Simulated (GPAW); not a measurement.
# Quasiparticle gap of LiCl (Fm-3m) in GPAW, part 2 of 2

Wanted: ground state, empty states, screening and self-energy for LiCl (Fm-3m).

GPAW 26.7.0; LDA and many-body steps on it, plane waves. Known limits of the many-body steps: not at the basis limit.

So far. Step 3 (Bands along the symmetry lines): The gap is 5.981 eV, −0.005 eV from the run before at this level. Step 4 (Empty states on the mesh, 6×6×6 mesh, 117 bands): On this mesh the gap is 5.986 eV.

The database entry behind the starting cell differs from later determinations by our own check (0.1 to 0.3 % short, probably kX units), so it need not match the best structure at ambient conditions.

### 5. Screening and self-energy, 6×6×6 mesh, 107 bands, screening to 125 eV

Now the one-shot GW correction: screening in the RPA, then the self-energy of the levels asked for.

This step: G0W0 on LDA, plane waves, PAW.

Input file run.py:

```python
import json
import numpy as np
from gpaw.mpi import world
from gpaw.response.g0w0 import G0W0

gw = G0W0('full.gpw',
    filename='gw',
    kpts=[0],
    bands=(2, 6),
    ecut=125,
    nbands=107,
    integrate_gamma='WS',
    ppa=True)
gw.calculate()
res = {mode: {k: v for k, v in r.items() if k != 'sigma_eskwn'}
       for mode, r in gw.all_results.items()}

if world.rank == 0:
    with open('result.json', 'w') as f:
        json.dump(res, f, default=lambda x: x.tolist())
```

Started as:

```
> mpirun -n 4 gpaw python run.py
```

Numbers of over 12 decimals in the logs are rounded to 6 here.

Output:

```text
Using integrator: PointIntegrator
FrequencyGridDescriptor(from 0.000+0.000j to 0.000+27.211j eV, 2 points)
Nonperiodic BCs:  [False False False]
Using integrator: PointIntegrator
FrequencyGridDescriptor(from 0.000+0.000j to 0.000+27.211j eV, 2 points)
Nonperiodic BCs:  [False False False]
  ___  _ _ _
 |   || | | |
 | | || | | |
 |__ ||_____|
 |___|

BZ k-points: Symmetries present (total): 48

  [... matrices ...]
216 k-points: 6 x 6 x 6 Monkhorst-Pack grid + [1/12,1/12,1/12]
16 k-points in the irreducible part of the Brillouin zone
       k-points in crystal coordinates                weights
   0:     0.00000000    0.00000000    0.00000000          1/216
   1:     0.16666667    0.16666667    0.00000000          6/216
   2:     0.16666667    0.16666667    0.16666667          8/216
   3:     0.33333333    0.16666667    0.16666667         12/216
   4:     0.33333333    0.33333333   -0.33333333         12/216
   5:     0.33333333    0.33333333    0.00000000          6/216
   6:     0.33333333    0.33333333    0.16666667         24/216
   7:     0.33333333    0.33333333    0.33333333          8/216
   8:     0.50000000    0.33333333   -0.33333333         24/216
   9:     0.50000000    0.33333333   -0.16666667         12/216
          ...
  15:     0.50000000    0.50000000    0.50000000          4/216

Distributing spins, k-points and bands (1 x 1 x 4) over 4 processes
Number of blocks: 1

Quasi particle states:
k-points (IBZ indices): [0]
Band range: (2, 6)
  [... matrices ...]
Computational parameters:
Plane wave cut-off: 125 eV
Number of bands: 107
Coulomb cutoff: None
Broadening: 0.1 eV

fxc modes: GW
Kernel: RPA
Using Godby-Needs plasmon-pole approximation:
  Fitting energy: i*E0, E0 = 1.000 Hartree
Summing all q:

Calculating screened Coulomb potential
No Coulomb truncation
FrequencyGridDescriptor(from 0.000+0.000j to 0.000+27.211j eV, 2 points)
Removing empty qpoint cache files...

Calculating chi0 body with:
    Ground state adapter containing:
    Number of spins: 1
    Number of kpoints: 216
    Number of irreducible kpoints: 16
    Number of completely occupied states: 4
    Number of partially occupied states: 4
    Occupied states memory: 0.565247 M / cpu

    Linear response parametrization:
    q_c: [1.3877787807814457e-17, 1.3877787807814457e-17, 1.3877787807814457e-17]
    Number of frequency points: 2
    Planewave cutoff: 125.0
    Number of bands: 107
    Number of planewaves: 113
    Broadening (eta): 1e-06
    comm.size: 4
    kncomm.size: 4
    blockcomm.size: 1

    Memory estimate of potentially large arrays:
        chi0_wGG: 0.389679 M / cpu
Integrating chi0 body.

Symmetries of q_c:
    Direct symmetries (Uq -> q): 48
    Indirect symmetries (TUq -> q): 0
In total 48 allowed symmetries.

  [... matrices ...]
16 groups of equivalent kpoints. 92.592593% reduction.

Integral kind: response function
Integrating chi0 head and wings.

Symmetries of q_c:
    Direct symmetries (Uq -> q): 48
    Indirect symmetries (TUq -> q): 0
In total 48 allowed symmetries.

  [... matrices ...]
16 groups of equivalent kpoints. 92.592593% reduction.

Integral kind: response function wings

Calculating chi0 body with:
    Ground state adapter containing:
    Number of spins: 1
    Number of kpoints: 216
    Number of irreducible kpoints: 16
    Number of completely occupied states: 4
    Number of partially occupied states: 4
[... the further q-points ...]

Results:
f:      Occupation numbers
eps:     KS-eigenvalues [eV]
vxc:     KS vxc [eV]
exx:     Exact exchange [eV]
sigma:   Self-energies [eV]
dsigma:  Self-energy derivatives
Z:       Renormalization factors
qp:      QP-energies [eV]

k-point 0 (0): (0.000, 0.000, 0.000)                GW
band       f     eps     vxc     exx   sigma  dsigma       Z      qp
                                                                   GW
   2   1.000   0.540 -17.233 -21.238   2.122  -0.241   0.806  -0.978
   3   1.000   0.540 -17.233 -21.238   2.122  -0.241   0.806  -0.978
   4   0.000   6.526 -11.280  -6.445  -3.466  -0.181   0.847   7.685
   5   0.000  12.163 -10.136  -4.520  -3.816  -0.188   0.842  13.678
```

The job ended after 36 s (4 MPI ranks of Intel Xeon 6975P-C (Granite Rapids), shared host; peak memory 1 GiB).

This step gave:

```
G0W0 gap on the points computed              : 8.663 eV
least direct G0W0 gap on the computed points : 8.663 eV
Z at the valence top                         : 0.8060
Z at the conduction bottom                   : 0.8469
starting gap on the mesh                     : 5.986 eV
k of the valence top                         : 0, 0, 0
k of the conduction bottom                   : 0, 0, 0
```

The gap on the mesh goes from 5.99 eV to 8.66 eV, a correction of +2.68 eV.

Limits: finite bands, cutoff and mesh. v1 is the top filled band, c1 the lowest empty one. Levels before and after the correction, in eV, zero at the valence-band top of each column:

|  | conduction bottom | valence top |
| --- | --- | --- |
| Kohn-Sham | 5.99 | 0.00 |
| G0W0 | 8.66 | 0.00 |

|  | level | energy (eV) |
| --- | --- | --- |
| Kohn-Sham | Γ v2-v1 | 0.000 |
| Kohn-Sham | Γ c1 | 5.986 |
| Kohn-Sham | Γ c2 | 11.623 |
| G0W0 | Γ v2-v1 | 0.000 |
| G0W0 | Γ c1 | 8.663 |
| G0W0 | Γ c2 | 14.656 |

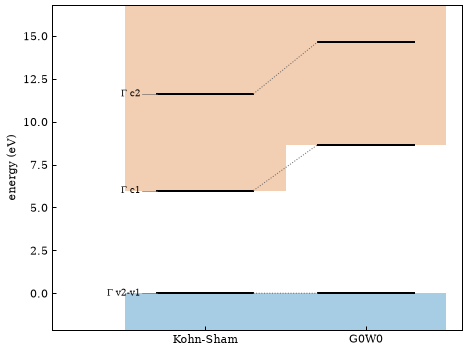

Levels before and after the correction. Shaded: valence and conduction bands.

### 6. Where the time went

Times are wall times on 4 MPI ranks of Intel Xeon 6975P-C (Granite Rapids), shared host, good to a factor of about two.

| step | time | share | memory (GiB) |
| --- | --- | --- | --- |
| ground state | 3.7 s | 7 % | 0.57 |
| bands along the symmetry lines | 4.1 s | 8 % | 0.65 |
| empty states on the mesh | 6.4 s | 13 % | 1.1 |
| screening and self-energy | 36 s | 72 % | 1.0 |

### 7. What came out

```yaml
lda_gap: 5.98 eV, indirect (only 5 meV under the direct gap)
g0w0_gap_on_the_mesh: 8.66 eV
gw_settings: 6×6×6 mesh, 107 bands, screening to 125 eV, Godby-Needs plasmon pole
known_limits: not at the basis limit
```

What this shows: G0W0 moves the gap on the mesh from 5.99 eV to 8.66 eV (+2.68 eV), with Z of 0.81 and 0.85 at the edges. Only 1 of the mesh's irreducible points was corrected, so a valley elsewhere could overtake. The dearest step here is «screening and self-energy». Bands and cutoff are finite, so the gap is not at the basis limit. The miss can reach some tenths of an eV and take either sign; the mesh is an error of its own. These stock PAW sets were not made for GW. In the G0W0 run levels were corrected at 1 k point alone, so a gap called «on the mesh» is the least over those, and an edge elsewhere would be missed.

[Paths, hosts, dates, memory and timing lines, banners, echoed tables and standing remarks are left out of the program output.]

[Logs are printed without paths, hosts, clocks, repeated set-up lines and the standing remarks that a program may print on its own settings, such as how far it seeks lower states.]

[Runs of the session that timed out or met a known fault of the program may be left out.]

[Hosts, paths, dates, database ids (printed as entryN), source tags and the programs' standing remarks are cut or masked in the printed files.]
